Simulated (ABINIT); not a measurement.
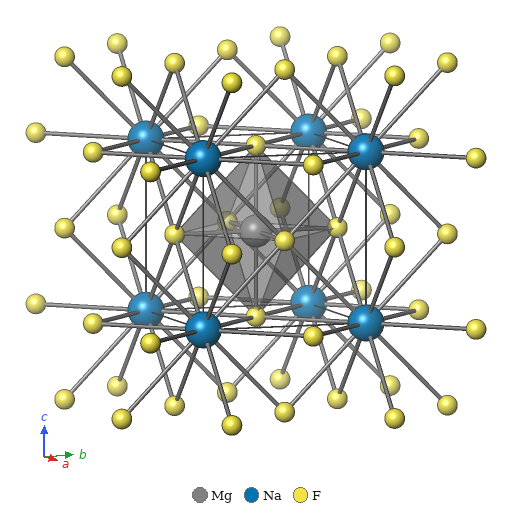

System: NaMgF₃, space group Pm-3m (No. 221). The picture shows the cell.

Structure:
```yaml
crystal:
  lattice:
    - [3.95084, 0.00000, 0.00000]
    - [0.00000, 3.95084, 0.00000]
    - [0.00000, 0.00000, 3.95084]
  atoms:
    - { symbol: Mg, position: [0.50000, 0.50000, 0.50000] }
    - { symbol: Na, position: [0.00000, 0.00000, 0.00000] }
    - { symbol: F, position: [0.00000, 0.50000, 0.50000] }
    - { symbol: F, position: [0.50000, 0.00000, 0.50000] }
    - { symbol: F, position: [0.50000, 0.50000, 0.00000] }
```

Computed with ABINIT 10.8.3: Born effective charges by linear response at the zone centre, in units of the proton charge, Cartesian axes of the given cell; plane-wave DFT, no spin polarisation. Level: LDA.

- k mesh: 4×4×4
- occupations: fixed
- potentials: PseudoDojo NC SR LDA v0.4.1 standard
- wave cutoff: 1088 eV
- program settings: cutoff over hint 0.91

Describe the result: the mean Born effective charge of each atom. The cases: Mg; Na; F 1; F 2; F 3.

The largest in size is that of Mg, 1.93 e, and the charges add up to 0.00 e. F 1, F 2 and F 3 are equally anisotropic; for F 1: its diagonal components run from −1.30 to −0.89 e.

```
atom  mean Born effective charge (e)  Born charge xx (e)  Born charge zz (e)
  Mg                            1.93               1.934               1.934
  Na                            1.15               1.148               1.148
 F 1                           -1.03              -1.301              -0.891
 F 2                           -1.03              -0.891              -0.891
 F 3                           -1.03              -0.891              -1.301
```

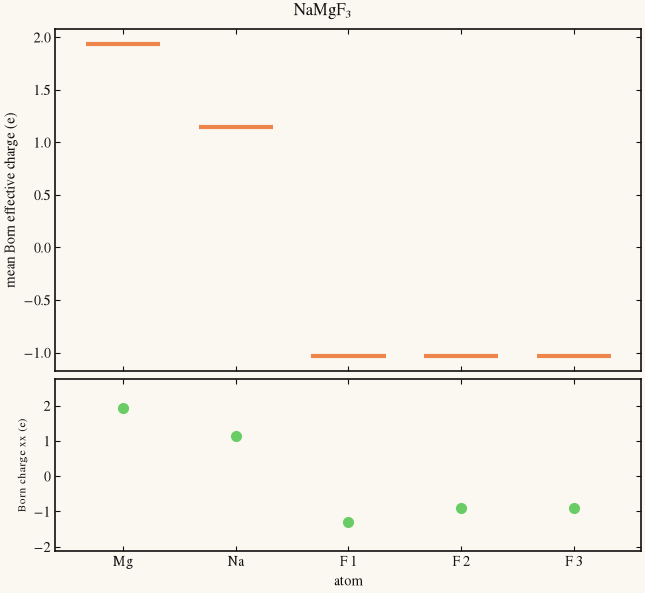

Caveats: cell stressed by over 3 GPa; shifted mesh, misses the zone centre.

Timing: the ABINIT run behind this (5 atoms in its input) took 3.9 min of wall time on one thread of Intel Xeon 6975P-C (Granite Rapids). The host was shared with other jobs.
